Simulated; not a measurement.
**SiH− (triplet): PBE0, B3LYP, r2SCAN0 over a scan of the distance Si1–H2, aug-cc-pVDZ**

Aim: run SiH− (triplet) with these functionals over a scan of the distance Si1–H2, and hold them against the top wave-function level at the same points.

Method: aug-cc-pVDZ, all electrons in the functionals; program: unnamed code, Gaussian basis.

The runs, in order: PBE0, B3LYP, r2SCAN0, at 1.256 Å; 1.408 Å; 1.559 Å; 1.682 Å; 1.868 Å; 2.157 Å; 2.536 Å; 2.895 Å; 3.507 Å; 4.164 Å; 5.223 Å.

13 further runs of the same task are left out: 1 for a known fault of the program, 8 that didn't finish, 4 set aside as unsound or not needed. Runs told in other sessions of the task aren't counted.

## (1) The geometry

The geometry derives from a PBE0/def2-TZVPD stationary point (not a proven minimum). One bond is set to the value named and the two fragments are kept rigid.

2 atoms, charge -1, spin multiplicity 3.

Atoms are counted from 1 here; the program's logs count them from 0.

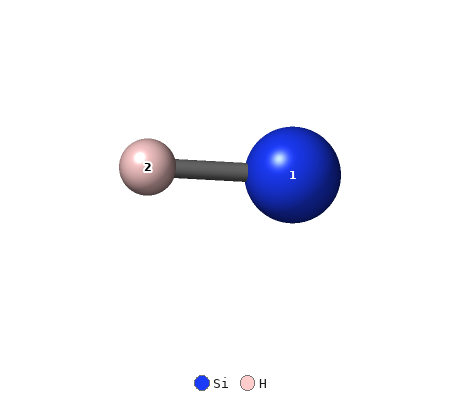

The geometry (silicon blue, hydrogen pink); atoms are numbered from 1 in the order of the file.

No dispersion term is added. B3LYP takes the VWN-RPA correlation.

The geometry shown and the zero of energy belong to the point 1.559 Å. The yardstick, FCI, and other wave-function levels (R restricted, U unrestricted, valence and pair active spaces) come from earlier runs.

## (2) PBE0, 1.256 Å

in.yaml

```yaml
crystal:
  periodic: [false, false, false]
  atoms:
    - {symbol: Si, position_ang: [0.000000, 0.000000, 0.000000]}
    - {symbol: H, position_ang: [0.000000, 0.000000, 1.256000]}
basis:
  gaussian: {orbitals: aug-cc-pVDZ}
total_charge: -1
magnetization: {spin_polarized: true, initial_magnetization: 2}
hamiltonian: {xc: {name: PBE0}}
output: {orbitals: {seedname: orbitals}}
```

Command:

```console
> dft run in.yaml --threads 1 --pin off --events-out ev --progress --plain --max-ram 2393MiB
```

Standard output, shortened:

```text
Functional definition: PBE0
  name "PBE0"
  cite "Adamo & Barone, J. Chem. Phys. 110, 6158 (1999) doi:10.1063/1.478522"
  cite "Perdew, Burke & Ernzerhof, Phys. Rev. Lett. 77, 3865 (1996) doi:10.1103/PhysRevLett.77.3865"
  parent pbe
[...]
363 factors; integrals over basis functions are off by at most 1.3e-3 eV
[...]
mean field -7887.85569403 eV, -289.8733501750 hartree, gradient 5.2e-5 eV, S^2 2.010022; 0 other end points of the search recorded, 0 dependent functions left out
reference -7887.85571952 eV, -289.8733511118 hartree; 9, 7 occupied and 27, 29 virtual orbitals, 363 factors
Total energy: -7887.85571952 eV, -289.8733511118 hartree
```

It took 0.57 s on 1 thread of Arm Neoverse V1, shared host.

From the report: ⟨S²⟩ of the determinant 2.010 (pure triplet: 2.00).

## (3) PBE0, 1.408 Å

Changes to in.yaml since step 2:

```diff
@@ -4,3 +4,3 @@
     - {symbol: Si, position_ang: [0.000000, 0.000000, 0.000000]}
-    - {symbol: H, position_ang: [0.000000, 0.000000, 1.256000]}
+    - {symbol: H, position_ang: [0.000000, 0.000000, 1.408000]}
 basis:
```

Same command.

Standard output, shortened:

```text
Functional definition: PBE0
  name "PBE0"
  cite "Adamo & Barone, J. Chem. Phys. 110, 6158 (1999) doi:10.1063/1.478522"
  cite "Perdew, Burke & Ernzerhof, Phys. Rev. Lett. 77, 3865 (1996) doi:10.1103/PhysRevLett.77.3865"
  parent pbe
[...]
363 factors; integrals over basis functions are off by at most 1.2e-3 eV
[...]
mean field -7888.65272182 eV, -289.9026404059 hartree, gradient 6.3e-5 eV, S^2 2.009541; 0 other end points of the search recorded, 0 dependent functions left out
reference -7888.65274779 eV, -289.9026413602 hartree; 9, 7 occupied and 27, 29 virtual orbitals, 363 factors
Total energy: -7888.65274779 eV, -289.9026413602 hartree
```

Wall time 0.57 s (1 thread of Arm Neoverse V1, shared host).

From the report: ⟨S²⟩ of the determinant 2.010 (pure triplet: 2.00).

## (4) PBE0, 1.559 Å

Changes to in.yaml since step 3:

```diff
@@ -4,3 +4,3 @@
     - {symbol: Si, position_ang: [0.000000, 0.000000, 0.000000]}
-    - {symbol: H, position_ang: [0.000000, 0.000000, 1.408000]}
+    - {symbol: H, position_ang: [0.000000, 0.000000, 1.559400]}
 basis:
```

Launched as before.

Standard output, shortened:

```text
Functional definition: PBE0
  name "PBE0"
  cite "Adamo & Barone, J. Chem. Phys. 110, 6158 (1999) doi:10.1063/1.478522"
  cite "Perdew, Burke & Ernzerhof, Phys. Rev. Lett. 77, 3865 (1996) doi:10.1103/PhysRevLett.77.3865"
  parent pbe
[...]
363 factors; integrals over basis functions are off by at most 1.0e-3 eV
[...]
mean field -7888.85900821 eV, -289.9102212911 hartree, gradient 1.0e-5 eV, S^2 2.009127; 0 other end points of the search recorded, 0 dependent functions left out
reference -7888.85903472 eV, -289.9102222652 hartree; 9, 7 occupied and 27, 29 virtual orbitals, 363 factors
Total energy: -7888.85903472 eV, -289.9102222652 hartree
```

Run time: 0.6 s. Hardware: 1 thread of Arm Neoverse V1, shared host.

From the report: ⟨S²⟩ of the determinant 2.009 (pure triplet: 2.00).

## (5) PBE0, 1.682 Å

in.yaml

```yaml
crystal:
  periodic: [false, false, false]
  atoms:
    - {symbol: Si, position_ang: [0.000000, 0.000000, 0.000000]}
    - {symbol: H, position_ang: [0.000000, 0.000000, 1.682000]}
basis:
  gaussian: {orbitals: aug-cc-pVDZ}
total_charge: -1
magnetization: {spin_polarized: true, initial_magnetization: 2}
hamiltonian: {xc: {name: PBE0}}
output: {forces: true, orbitals: {seedname: orbitals}}
```

The command is unchanged.

Standard output, shortened:

```text
Functional definition: PBE0
  name "PBE0"
  cite "Adamo & Barone, J. Chem. Phys. 110, 6158 (1999) doi:10.1063/1.478522"
  cite "Perdew, Burke & Ernzerhof, Phys. Rev. Lett. 77, 3865 (1996) doi:10.1103/PhysRevLett.77.3865"
  parent pbe
[...]
363 factors; integrals over basis functions are off by at most 9.5e-4 eV
[...]
mean field -7888.79586708 eV, -289.9079008973 hartree, gradient 1.9e-5 eV, S^2 2.008887; 0 other end points of the search recorded, 0 dependent functions left out
[...]
reference -7888.79589398 eV, -289.9079018859 hartree; 9, 7 occupied and 27, 29 virtual orbitals, 363 factors
Total energy: -7888.79589398 eV, -289.9079018859 hartree
Atom 0 at     0.000000     0.000000     0.000000 Å, force    -0.000000    -0.000000     1.048226 eV/Å
Atom 1 at     0.000000     0.000000     1.682000 Å, force     0.000000     0.000000    -1.048226 eV/Å
Dipole moment:    -0.000000    -0.000000    -0.045896 e Å
```

It took 0.69 s on 1 thread of Arm Neoverse V1, shared host.

From the report: ⟨S²⟩ of the determinant 2.009 (pure triplet: 2.00).

From 1.559 Å: +1.5 kcal/mol.

## (6) PBE0, 1.868 Å

in.yaml

```yaml
crystal:
  periodic: [false, false, false]
  atoms:
    - {symbol: Si, position_ang: [0.000000, 0.000000, 0.000000]}
    - {symbol: H, position_ang: [0.000000, 0.000000, 1.868000]}
basis:
  gaussian: {orbitals: aug-cc-pVDZ}
total_charge: -1
magnetization: {spin_polarized: true, initial_magnetization: 2}
hamiltonian: {xc: {name: PBE0}}
output: {orbitals: {seedname: orbitals}}
```

Launched as before.

Standard output, shortened:

```text
Functional definition: PBE0
  name "PBE0"
  cite "Adamo & Barone, J. Chem. Phys. 110, 6158 (1999) doi:10.1063/1.478522"
  cite "Perdew, Burke & Ernzerhof, Phys. Rev. Lett. 77, 3865 (1996) doi:10.1103/PhysRevLett.77.3865"
  parent pbe
[...]
363 factors; integrals over basis functions are off by at most 1.1e-3 eV
[...]
mean field -7888.51260978 eV, -289.8974913836 hartree, gradient 3.8e-5 eV, S^2 2.009017; 0 other end points of the search recorded, 0 dependent functions left out
reference -7888.51263703 eV, -289.8974923850 hartree; 9, 7 occupied and 27, 29 virtual orbitals, 363 factors
Total energy: -7888.51263703 eV, -289.8974923850 hartree
```

Wall time 0.6 s (1 thread of Arm Neoverse V1, shared host).

From the report: ⟨S²⟩ of the determinant 2.009 (pure triplet: 2.00).

From 1.559 Å: +8.0 kcal/mol.

## (7) PBE0, 2.157 Å

Changes to in.yaml since step 6:

```diff
@@ -4,3 +4,3 @@
     - {symbol: Si, position_ang: [0.000000, 0.000000, 0.000000]}
-    - {symbol: H, position_ang: [0.000000, 0.000000, 1.868000]}
+    - {symbol: H, position_ang: [0.000000, 0.000000, 2.157000]}
 basis:
```

Launched as before.

Standard output, shortened:

```text
Functional definition: PBE0
  name "PBE0"
  cite "Adamo & Barone, J. Chem. Phys. 110, 6158 (1999) doi:10.1063/1.478522"
  cite "Perdew, Burke & Ernzerhof, Phys. Rev. Lett. 77, 3865 (1996) doi:10.1103/PhysRevLett.77.3865"
  parent pbe
[...]
363 factors; integrals over basis functions are off by at most 1.1e-3 eV
[...]
mean field -7887.93667785 eV, -289.8763262754 hartree, gradient 2.4e-5 eV, S^2 2.013156; 0 other end points of the search recorded, 0 dependent functions left out
reference -7887.93670582 eV, -289.8763273032 hartree; 9, 7 occupied and 27, 29 virtual orbitals, 363 factors
Total energy: -7887.93670582 eV, -289.8763273032 hartree
```

Run time: 0.66 s. Hardware: 1 thread of Arm Neoverse V1, shared host.

From the report: ⟨S²⟩ of the determinant 2.013 (pure triplet: 2.00).

From 1.559 Å: +21.3 kcal/mol.

## (8) PBE0, 2.536 Å

Changes to in.yaml since step 7:

```diff
@@ -4,3 +4,3 @@
     - {symbol: Si, position_ang: [0.000000, 0.000000, 0.000000]}
-    - {symbol: H, position_ang: [0.000000, 0.000000, 2.157000]}
+    - {symbol: H, position_ang: [0.000000, 0.000000, 2.536000]}
 basis:
```

The command is unchanged.

Standard output, shortened:

```text
Functional definition: PBE0
  name "PBE0"
  cite "Adamo & Barone, J. Chem. Phys. 110, 6158 (1999) doi:10.1063/1.478522"
  cite "Perdew, Burke & Ernzerhof, Phys. Rev. Lett. 77, 3865 (1996) doi:10.1103/PhysRevLett.77.3865"
  parent pbe
[...]
363 factors; integrals over basis functions are off by at most 7.5e-4 eV
[...]
mean field -7887.25143051 eV, -289.8511439003 hartree, gradient 5.9e-5 eV, S^2 2.058269; 2 other end points of the search recorded, 0 dependent functions left out
reference -7887.25145956 eV, -289.8511449677 hartree; 9, 7 occupied and 27, 29 virtual orbitals, 363 factors
Total energy: -7887.25145956 eV, -289.8511449677 hartree
```

Wall time 0.75 s (1 thread of Arm Neoverse V1, shared host).

From the report: ⟨S²⟩ of the determinant 2.058 (pure triplet: 2.00).

From 1.559 Å: +37.1 kcal/mol.

## (9) PBE0, 2.895 Å

Changes to in.yaml since step 8:

```diff
@@ -4,3 +4,3 @@
     - {symbol: Si, position_ang: [0.000000, 0.000000, 0.000000]}
-    - {symbol: H, position_ang: [0.000000, 0.000000, 2.536000]}
+    - {symbol: H, position_ang: [0.000000, 0.000000, 2.895000]}
 basis:
```

Launched as before.

Standard output, shortened:

```text
Functional definition: PBE0
  name "PBE0"
  cite "Adamo & Barone, J. Chem. Phys. 110, 6158 (1999) doi:10.1063/1.478522"
  cite "Perdew, Burke & Ernzerhof, Phys. Rev. Lett. 77, 3865 (1996) doi:10.1103/PhysRevLett.77.3865"
  parent pbe
[...]
363 factors; integrals over basis functions are off by at most 7.9e-4 eV
[...]
mean field -7886.79662198 eV, -289.8344299951 hartree, gradient 6.0e-5 eV, S^2 2.242904; 3 other end points of the search recorded, 0 dependent functions left out
reference -7886.79665142 eV, -289.8344310769 hartree; 9, 7 occupied and 27, 29 virtual orbitals, 363 factors
Total energy: -7886.79665142 eV, -289.8344310769 hartree
```

Run time: 0.87 s. Hardware: 1 thread of Arm Neoverse V1, shared host.

From the report: ⟨S²⟩ of the determinant 2.243 (pure triplet: 2.00).

From 1.559 Å: +47.6 kcal/mol.

## (10) PBE0, 3.507 Å

in.yaml

```yaml
crystal:
  periodic: [false, false, false]
  atoms:
    - {symbol: Si, position_ang: [0.000000, 0.000000, 0.000000]}
    - {symbol: H, position_ang: [0.000000, 0.000000, 3.507000]}
basis:
  gaussian: {orbitals: aug-cc-pVDZ}
total_charge: -1
magnetization: {spin_polarized: true, initial_magnetization: 2}
hamiltonian: {xc: {name: PBE0}}
output: {forces: true, orbitals: {seedname: orbitals}}
```

Launched as before.

Standard output, shortened:

```text
Functional definition: PBE0
  name "PBE0"
  cite "Adamo & Barone, J. Chem. Phys. 110, 6158 (1999) doi:10.1063/1.478522"
  cite "Perdew, Burke & Ernzerhof, Phys. Rev. Lett. 77, 3865 (1996) doi:10.1103/PhysRevLett.77.3865"
  parent pbe
[...]
363 factors; integrals over basis functions are off by at most 8.2e-4 eV
[...]
mean field -7886.39287679 eV, -289.8195926331 hartree, gradient 1.3e-5 eV, S^2 2.515062; 7 other end points of the search recorded, 0 dependent functions left out
[...]
reference -7886.39290725 eV, -289.8195937522 hartree; 9, 7 occupied and 27, 29 virtual orbitals, 363 factors
Total energy: -7886.39290725 eV, -289.8195937522 hartree
Atom 0 at     0.000000     0.000000     0.000000 Å, force    -0.000000     0.000000     0.422001 eV/Å
Atom 1 at     0.000000     0.000000     3.507000 Å, force     0.000000    -0.000000    -0.422001 eV/Å
Dipole moment:    -0.000000     0.000000    -1.022850 e Å
```

It took 2.7 s on 1 thread of Arm Neoverse V1, shared host.

From the report: ⟨S²⟩ of the determinant 2.515 (pure triplet: 2.00). The determinant of PBE0 (⟨S²⟩ 2.52) is far from a pure spin state, so its energy mixes those of several spin states; that is harmless only where they are near-degenerate.

From 1.559 Å: +56.9 kcal/mol.

## (11) PBE0, 4.164 Å

Changes to in.yaml since step 10:

```diff
@@ -4,3 +4,3 @@
     - {symbol: Si, position_ang: [0.000000, 0.000000, 0.000000]}
-    - {symbol: H, position_ang: [0.000000, 0.000000, 3.507000]}
+    - {symbol: H, position_ang: [0.000000, 0.000000, 4.164000]}
 basis:
```

Launched as before.

Standard output, shortened:

```text
Functional definition: PBE0
  name "PBE0"
  cite "Adamo & Barone, J. Chem. Phys. 110, 6158 (1999) doi:10.1063/1.478522"
  cite "Perdew, Burke & Ernzerhof, Phys. Rev. Lett. 77, 3865 (1996) doi:10.1103/PhysRevLett.77.3865"
  parent pbe
[...]
363 factors; integrals over basis functions are off by at most 8.3e-4 eV
[...]
mean field -7886.20647216 eV, -289.8127423893 hartree, gradient 2.3e-5 eV, S^2 2.635716; 13 other end points of the search recorded, 0 dependent functions left out
[...]
reference -7886.20650461 eV, -289.8127435815 hartree; 9, 7 occupied and 27, 29 virtual orbitals, 363 factors
Total energy: -7886.20650461 eV, -289.8127435815 hartree
Atom 0 at     0.000000     0.000000     0.000000 Å, force    -0.000000    -0.000000     0.179175 eV/Å
Atom 1 at     0.000000     0.000000     4.164000 Å, force     0.000000     0.000000    -0.179175 eV/Å
Dipole moment:    -0.000000    -0.000000    -1.086204 e Å
```

It took 4.3 s on 1 thread of Arm Neoverse V1, shared host.

From the report: ⟨S²⟩ of the determinant 2.636 (pure triplet: 2.00). The determinant of PBE0 (⟨S²⟩ 2.64) is far from a pure spin state, so its energy mixes those of several spin states; that is harmless only where they are near-degenerate.

From 1.559 Å: +61.2 kcal/mol.

The fields below are evaluated on a grid from the run's orbitals.

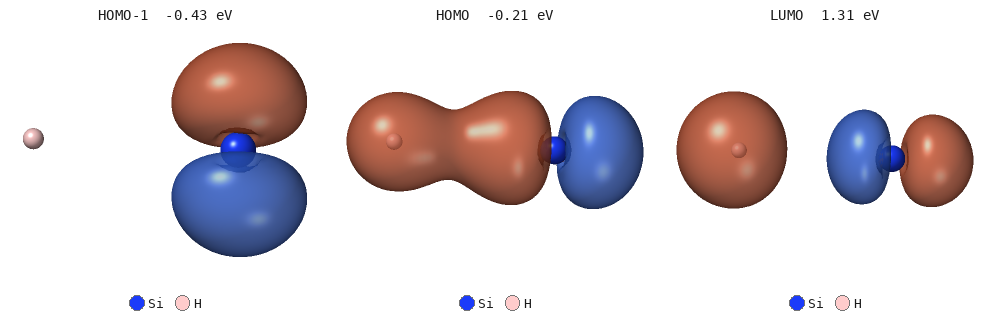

PBE0/aug-cc-pVDZ orbitals (alpha spin) near the gap, drawn at the value that encloses 70 % of each; the two colours are the two signs.

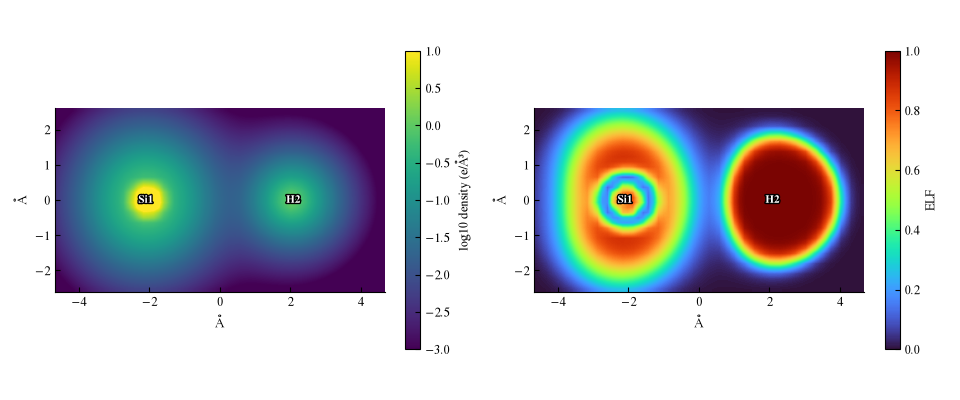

Density (left) and ELF (right) in a plane through or near 2 of the atoms.

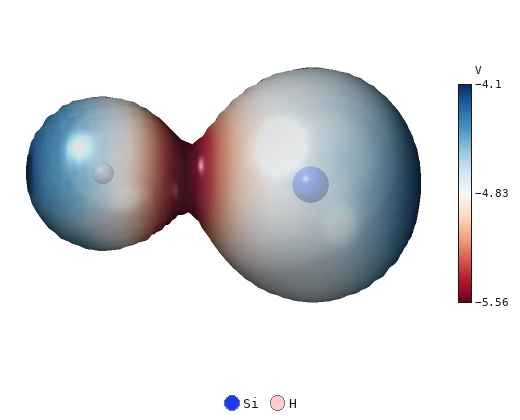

Electrostatic potential on the surface of density 0.002 e/bohr³; red is low, blue high. It runs from -5.56 to -4.10 V.

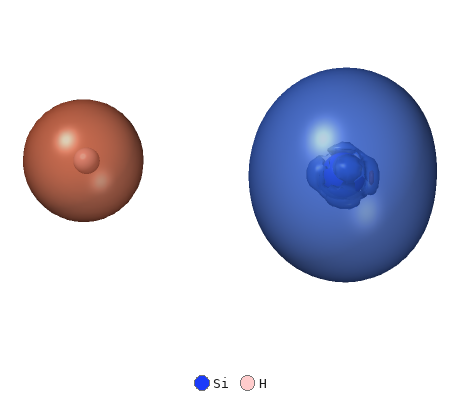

Spin density at ±0.04 e/Å³ (alpha excess blue, beta excess red).

## (12) PBE0, 5.223 Å

in.yaml

```yaml
crystal:
  periodic: [false, false, false]
  atoms:
    - {symbol: Si, position_ang: [0.000000, 0.000000, 0.000000]}
    - {symbol: H, position_ang: [0.000000, 0.000000, 5.223000]}
basis:
  gaussian: {orbitals: aug-cc-pVDZ}
total_charge: -1
magnetization: {spin_polarized: true, initial_magnetization: 2}
hamiltonian: {xc: {name: PBE0}}
output: {orbitals: {seedname: orbitals}}
```

The command is unchanged.

Standard output, shortened:

```text
Functional definition: PBE0
  name "PBE0"
  cite "Adamo & Barone, J. Chem. Phys. 110, 6158 (1999) doi:10.1063/1.478522"
  cite "Perdew, Burke & Ernzerhof, Phys. Rev. Lett. 77, 3865 (1996) doi:10.1103/PhysRevLett.77.3865"
  parent pbe
[...]
363 factors; integrals over basis functions are off by at most 5.7e-4 eV
[...]
mean field -7886.11013854 eV, -289.8092021938 hartree, gradient 5.7e-6 eV, S^2 2.689797; 15 other end points of the search recorded, 0 dependent functions left out
reference -7886.11017330 eV, -289.8092034713 hartree; 9, 7 occupied and 27, 29 virtual orbitals, 363 factors
Total energy: -7886.11017330 eV, -289.8092034713 hartree
```

It took 5.5 s on 1 thread of Arm Neoverse V1, shared host.

From the report: ⟨S²⟩ of the determinant 2.690 (pure triplet: 2.00). The determinant of PBE0 (⟨S²⟩ 2.69) is far from a pure spin state, so its energy mixes those of several spin states; that is harmless only where they are near-degenerate.

From 1.559 Å: +63.4 kcal/mol.

## (13) B3LYP, 1.256 Å

in.yaml

```yaml
crystal:
  periodic: [false, false, false]
  atoms:
    - {symbol: Si, position_ang: [0.000000, 0.000000, 0.000000]}
    - {symbol: H, position_ang: [0.000000, 0.000000, 1.256000]}
basis:
  gaussian: {orbitals: aug-cc-pVDZ}
total_charge: -1
magnetization: {spin_polarized: true, initial_magnetization: 2}
hamiltonian: {xc: {name: B3LYP}}
```

Same command.

Standard output, shortened:

```text
Functional definition: B3LYP
  name "B3LYP"
  cite "Stephens, Devlin, Chabalowski & Frisch, J. Phys. Chem. 98, 11623 (1994) doi:10.1021/j100096a001"
  cite "Becke, Phys. Rev. A 38, 3098 (1988) doi:10.1103/PhysRevA.38.3098"
  cite "Lee, Yang & Parr, Phys. Rev. B 37, 785 (1988) doi:10.1103/PhysRevB.37.785"
  cite "Vosko, Wilk & Nusair, Can. J. Phys. 58, 1200 (1980) doi:10.1139/p80-159"
[...]
363 factors; integrals over basis functions are off by at most 1.3e-3 eV
[...]
mean field -7891.80529475 eV, -290.0184953243 hartree, gradient 3.7e-5 eV, S^2 2.006302; 0 other end points of the search recorded, 0 dependent functions left out
reference -7891.80544474 eV, -290.0185008364 hartree; 9, 7 occupied and 27, 29 virtual orbitals, 363 factors
Total energy: -7891.80544474 eV, -290.0185008364 hartree
```

It took 0.63 s on 1 thread of Arm Neoverse V1, shared host.

From the report: ⟨S²⟩ of the determinant 2.006 (pure triplet: 2.00).

[end of part 1 of 3]
